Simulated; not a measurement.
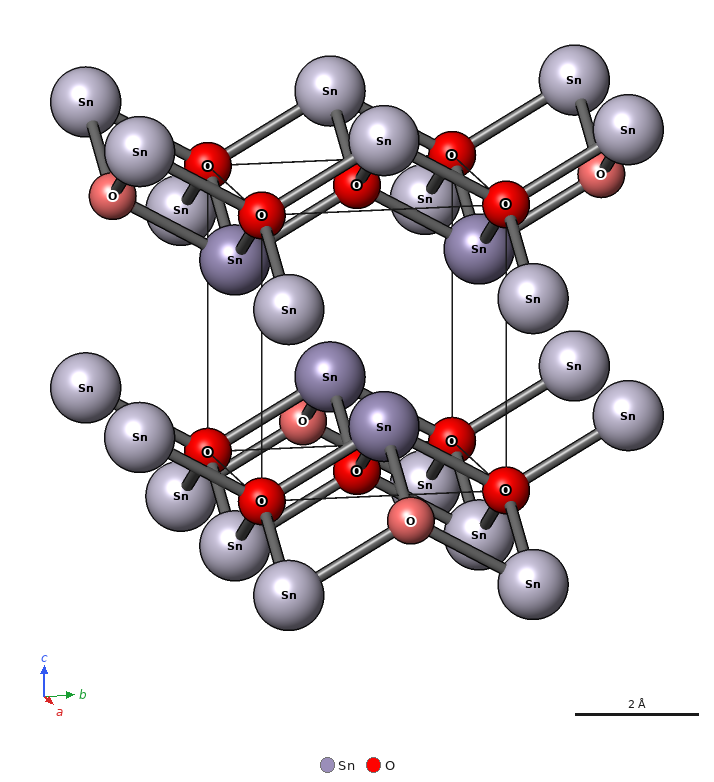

*The structure (ball-and-stick view of the cell of the calculation, seen slightly off an axis; neighbours outside the cell are drawn fainter).*

# Single-point calculation, with input and output: SnO

- system: SnO (4 atoms in the cell)
- method: DFT PBEsol, scalar-relativistic, plane waves, PAW, PAW set soft_1, no spin polarisation

The structure derives from an entry of the Crystallography Open Database. Figures and captions count atoms from 1; the log counts them from 0 in places.

Input
```yaml
crystal:
  lattice:
    - [4.0706, 0.0, 0.0]
    - [0.0, 4.0706, 0.0]
    - [0.0, 0.0, 4.7505758764]
  atoms:
    - { symbol: Sn, position: [0.0, 0.5, 0.242465606] }
    - { symbol: Sn, position: [0.5, 0.0, 0.757534394] }
    - { symbol: O, position: [0.0, 0.0, 0.0] }
    - { symbol: O, position: [0.5, 0.5, 0.0] }
basis:
  ecutwfc: 520.0
kpoints:
  mp_grid: { grid: [10, 10, 8] }
hamiltonian:
  xc: pbesol
  pseudopotentials: { kind: paw, paw: { folder: soft_1 } }
scf:
  occupations: { method: gaussian, width: 0.15 }
output:
  forces: true
  stress: true
  eigenvalues: true
  write_density: true
  write_potential: true
  elf: true
  volumetric_format: npy
```

Launch command:
```bash
dft run input.yaml --threads 1 --pin off --max-ram 2048MiB --backend cpu --events-out ev --progress --plain --runs-dir out
```

The program's output
```
Warning: [file] the record states the generating functional pbe (its physics header spells it `PBE`), which answers neither for hamiltonian.xc's functional nor for the pbesol family's — results may be inconsistent (PPs are generated against a specific XC)
Warning: [file] the record states the generating functional pbe (its physics header spells it `PBE`), which answers neither for hamiltonian.xc's functional nor for the pbesol family's — results may be inconsistent (PPs are generated against a specific XC)
Engine: dft, x86_64-unknown-linux-gnu
Pseudopotentials: kind: paw
Pseudopotential: Sn, paw, valence charge 14, recommended cutoff 420 eV (normal), [file]
Pseudopotential: O, paw, valence charge 6, recommended cutoff 420 eV (normal), [file]
Functional definition: PBEsol
  exchange = pbesol_x
  correlation = pbesol_c
Crystal: 4 atoms, lattice volume = 78.716 Å³
Basis set: ecut = 520 eV, 2145 PW (Γ), exchange–correlation on 64×64×72 points (8 copies of the dense FFT grid, shifted against one another)
Bands: 24, of which v1, the nominal top of the filled ones, is band 20 counted from 1 (19 counted from 0)
Symmetry: 16 space group operations
Space group: P4/nmm (ITA 129), of the structure as read, at distance tolerance 4.3e-5 Å
k-points: 105 of 800
Non-local potential: Sn, projectors of the file, l = 0: 2, l = 1: 2, l = 2: 2, l = 3: 1
Non-local potential: O, projectors of the file, l = 0: 2, l = 1: 2, l = 2: 1
PAW form: soft (Blöchl's): semilocal exchange-correlation on the pseudo side does not see the compensation charge
PAW frozen core: Sn, regenerated for the run's functional, and the local potential with it (the file was generated under x = pbe(κ = 0.804, μ = 0.2195149727645171), c = pbe(β = 0.06672455060314922))
PAW frozen core: O, regenerated for the run's functional, and the local potential with it (the file was generated under x = pbe(κ = 0.804, μ = 0.2195149727645171), c = pbe(β = 0.06672455060314922))
PAW one-centre angular grid: Sn, 590 points (default); XC on 64 Gauss nodes
PAW one-centre angular grid: O, 110 points (default); XC on 64 Gauss nodes
Initial density: superposition of atomic densities (chi_scale 0.1, normalization cell, long waves kept (reshape's long-wave potential 0.13 eV rms))
Initial wavefunctions: pseudopotential atomic-orbital guess
Functional: x = pbesol(κ = 0.804, μ = 0.12345679012345678), c = pbesol(β = 0.046)
SCF iter   1: F=—  HF=-13021.680589 eV  |F-HF|=—  |Δ(HF+E_count)|=         —  Δρ=5.50e-2  dr2=2.46e0  ethr=3.10e-3  ⟨swp⟩=5.7  Hψ=11532  notcnv=0
preconditioner: auto → Resta (q_TF=auto, 2.437 Å⁻¹)  ε∞=3.2  [insulator: Δε(μ)=0.268 eV  Ē_g=17.652 eV  σ=0.150 eV  W_gap=0.71  n_scr=18 (ndim 8)  ℏωp=26.5 eV  f_vac=0.000  D(μ)=0.05/eV (n_scr^D=0)  ε∞_Penn≈3.2]
SCF iter   2: F=—  HF=-13021.184292 eV  |F-HF|=—  |Δ(HF+E_count)|=   4.96e-1  Δρ=1.87e-2  dr2=3.03e-1  ethr=3.10e-3  ⟨swp⟩=3.9  Hψ=6224  notcnv=0
SCF iter   3: F=—  HF=-13021.144262 eV  |F-HF|=—  |Δ(HF+E_count)|=   4.00e-2  Δρ=6.30e-3  dr2=2.71e-2  ethr=7.58e-4  ⟨swp⟩=2.2  Hψ=4533  notcnv=0
SCF iter   4: F=—  HF=-13021.146932 eV  |F-HF|=—  |Δ(HF+E_count)|=   2.67e-3  Δρ=1.26e-3  dr2=1.58e-3  ethr=6.78e-5  ⟨swp⟩=2.0  Hψ=4804  notcnv=0
SCF iter   5: F=—  HF=-13021.147149 eV  |F-HF|=—  |Δ(HF+E_count)|=   2.18e-4  Δρ=3.66e-4  dr2=1.22e-4  ethr=3.94e-6  ⟨swp⟩=2.3  Hψ=3584  notcnv=0
SCF iter   6: F=—  HF=-13021.147268 eV  |F-HF|=—  |Δ(HF+E_count)|=   1.18e-4  Δρ=8.53e-5  dr2=5.54e-6  ethr=3.05e-7  ⟨swp⟩=2.0  Hψ=3388  notcnv=0
SCF iter   7: F=—  HF=-13021.147298 eV  |F-HF|=—  |Δ(HF+E_count)|=   3.06e-5  Δρ=3.09e-5  dr2=7.94e-7  ethr=1.38e-8  ⟨swp⟩=2.0  Hψ=4598  notcnv=0
SCF iter   8: F=-13021.147298 eV  HF=-13021.147298 eV  |F-HF|=9.21e-9  |Δ(HF+E_count)|=   8.51e-8  Δρ=6.68e-6  dr2=2.98e-8  ethr=2.50e-10  ⟨swp⟩=9.0  Hψ=20537  notcnv=0
SCF 1 converged in 8 iterations: F = -13021.147298 eV  dr2 = 2.98e-8
  greatest PAW one-centre occupation: 0.993 electrons in one spin orbital (limit 2), on the Sn atom at site 1 (counted from 0), in its partial waves of l = 2
SCF converged after 8 iterations
Free energy (F): -13021.147298 eV
Harris-Foulkes:  -13021.147298 eV  (|F-HF|=9.21e-9)
Internal energy: -13021.147281 eV  (E = F + TS)
E sigma→0 (E₀):  -13021.147290 eV
Entropy (-TS):   -0.000017 eV (-0.004 meV/atom)
Fermi energy:    7.908634 eV
--- Per-component energies (eV) ---
  E_band       = -241.687147
  E_kinetic    = 662.756767
  E_local      = -3070.270536  (includes V_loc(G=0)·N_el)
  E_nonlocal   = 398.576245
  E_hartree    = 1417.510401
  E_xc         = -388.154409
  E_vxc        = -338.548314  (∫ρ·V_xc dr)
  E_paw        = -8902.812296  (= ΣΔE_a)
  E_vpaw       = -729.225212  (= ΣTr[D̂ρ^β])
  E_aug_tail   = 0.000576  (compensation charges beyond the density's cutoff)
  E_ewald      = -3139.394284
  E_core_change = 0.640255  (= ΣΔE_core)
  E_smearing   = -0.000017  (= −TS)
  E_closure    = 0.000000  (closes the sum)
  Σ components = -13021.147298   (vs F -13021.147298, Δ=0.00e0)
--- Forces (eV/Å), atoms counted from 1 ---
  atom   1  Sn     0.00000000     0.00000000    -1.18632267
  atom   2  Sn    -0.00000000     0.00000000     1.18632267
  atom   3  O      0.00000000     0.00000000    -0.00000000
  atom   4  O     -0.00000000     0.00000000     0.00000000
  max |Σ_I F_I| component: 1.67e-16 eV/Å
--- Stress (GPa, compression-positive) ---
      -12.395696       0.000000      -0.000000
        0.000000     -12.395696      -0.000000
       -0.000000      -0.000000      -6.148187
  P = ⅓ Tr σ = -10.3132 GPa (-103.132 kbar)
--- Band table (eV; the first three rows and the last of 105) ---
  k-point 0: bands = ["-13.4827", "-13.2692", "-13.2692", "-13.2483", "-13.2434", "-13.2430", "-13.2058", "-13.2017", "-13.1882", "-13.1882", "-10.6860", "-8.9157", "1.5302", "1.6676", "2.7554", "2.7554", "5.3304", "5.3805", "5.3805", "7.5072", "9.6706", "12.2148", "12.2148", "12.5170"]
  k-point 1: bands = ["-13.4804", "-13.2666", "-13.2666", "-13.2467", "-13.2455", "-13.2412", "-13.2069", "-13.2033", "-13.1912", "-13.1912", "-10.6804", "-8.9158", "0.8661", "2.4439", "2.7767", "2.7767", "5.3131", "5.3788", "5.3788", "7.4797", "9.5023", "11.8254", "11.8254", "12.3328"]
  k-point 2: bands = ["-13.4749", "-13.2594", "-13.2594", "-13.2506", "-13.2420", "-13.2364", "-13.2101", "-13.2080", "-13.1995", "-13.1995", "-10.6669", "-8.9160", "0.3029", "2.8294", "2.8294", "3.3270", "5.2721", "5.3737", "5.3737", "7.3163", "9.2250", "11.2387", "11.2387", "11.7690"]
  k-point 104: bands = ["-13.3987", "-13.3987", "-13.2417", "-13.2417", "-13.2224", "-13.2224", "-13.2149", "-13.2149", "-13.1984", "-13.1984", "-9.5709", "-9.5709", "0.1005", "0.1005", "3.4745", "3.4745", "5.4244", "5.4244", "5.9863", "5.9863", "10.5617", "10.5617", "11.9270", "11.9270"]
```

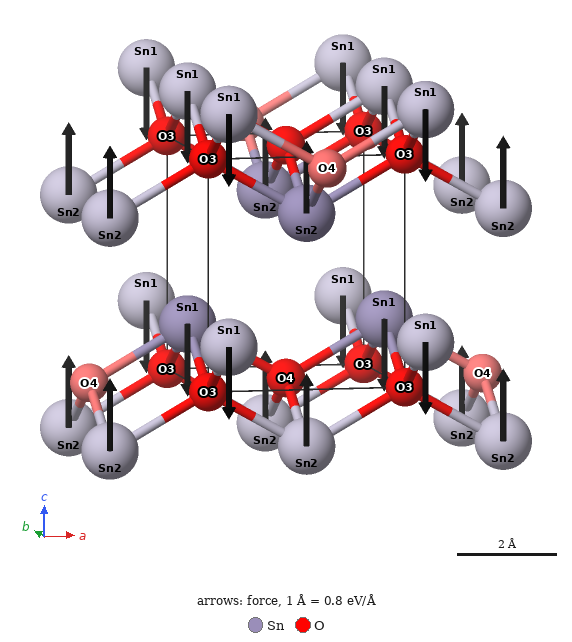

*Forces on the atoms as black arrows (ball-and-stick view of the cell of the calculation, seen slightly off an axis; neighbours outside the cell are drawn fainter; atoms are numbered from 1 in the order of the input).*

The largest act on Sn1, Sn2 (1.19 eV/Å). The geometry is not a stationary point of this energy.

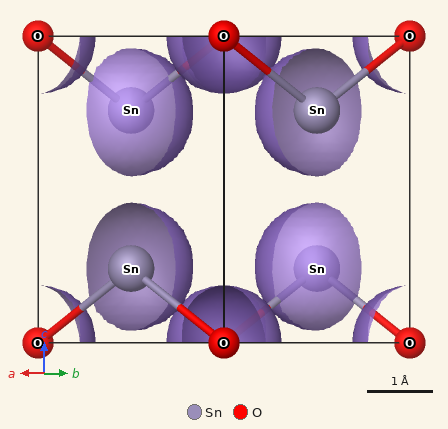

*Isosurface of the valence pseudo-density at 0.5 e/Å³ (purple), seen along [110]. Sticks mark near contacts. The outline is the cell set on symmetry axes.*

At this value the density breaks into separate islands; it holds about 75 % of the electrons treated as valence (semicore included). It is pinched off along the Sn–O (2.34 Å) contacts. On the grid the lowest density along these lines, outside the cores, is 0.38 e/Å³ (Sn–O, 2.34 Å). The fields are those of the smooth PAW valence density.

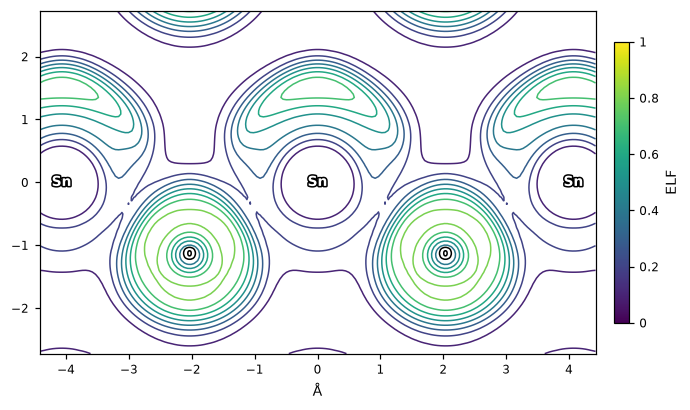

*ELF on the (010) plane of the conventional cell.*

Atoms in the plane: Sn and O. Sn–O (2.34 Å): the ELF peaks at about 0.85 in the valence shell of O, 0.6 Å from its nucleus, and drops to about 0.20 between the two atoms.

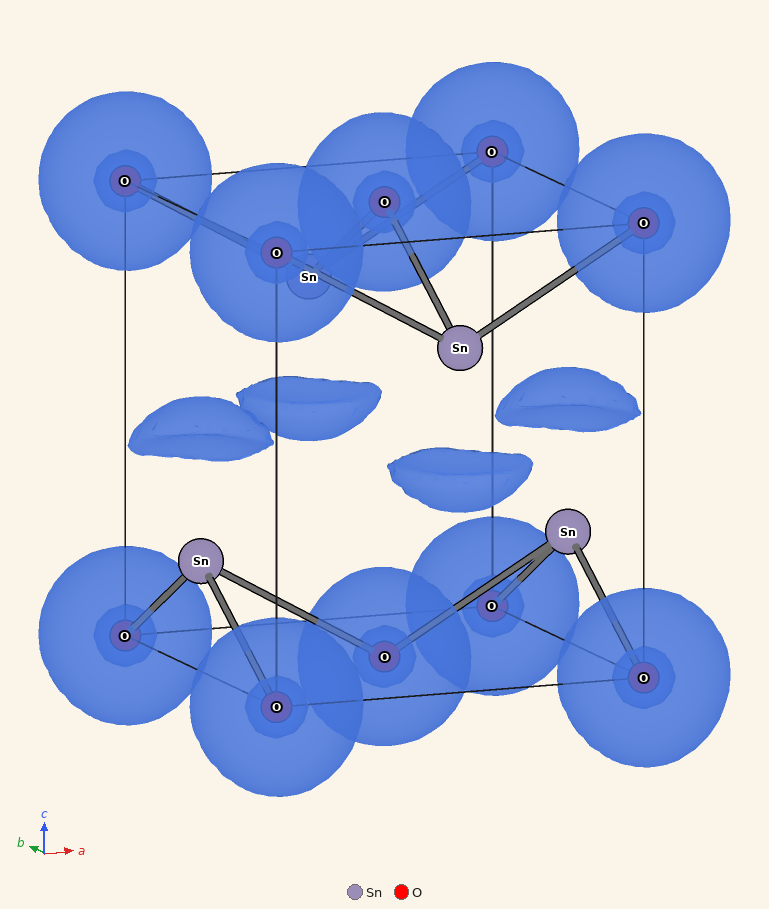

*Isosurface of the ELF at 0.65 (blue), seen slightly off an axis. Only the valence region is drawn (cores and ρ < 0.01 e/Å³ removed). Sticks mark near contacts. The outline is the cell set on symmetry axes.*

Values along the shortest contacts: Sn–O (2.34 Å): the ELF peaks at about 0.85 in the valence shell of O, 0.6 Å from its nucleus, and drops to about 0.20 between the two atoms.

Results in brief

```json
{"quantity": "outcome", "value": "converged"}
{"quantity": "space group (tolerance 0.01 Å)", "value": "P4/nmm (129)"}
{"quantity": "electrons treated", "value": "40"}
{"quantity": "free energy", "value": "−13021.1473 eV"}
{"quantity": "Fermi energy", "value": "7.909 eV"}
{"quantity": "gap on the k-point mesh", "value": "0.61 eV"}
{"quantity": "pressure", "value": "−10.31 GPa"}
{"quantity": "largest force (length of the vector)", "value": "1.186 eV/Å"}
{"quantity": "hardware", "value": "1 thread of Intel Xeon @ 2.50GHz (Skylake/Cascade Lake), 12 GiB of memory available, shared host"}
{"quantity": "wall time", "value": "30 s"}
{"quantity": "peak memory", "value": "0.5 GiB"}
```

Remarks

The program warns: the PAW datasets were made with another functional.
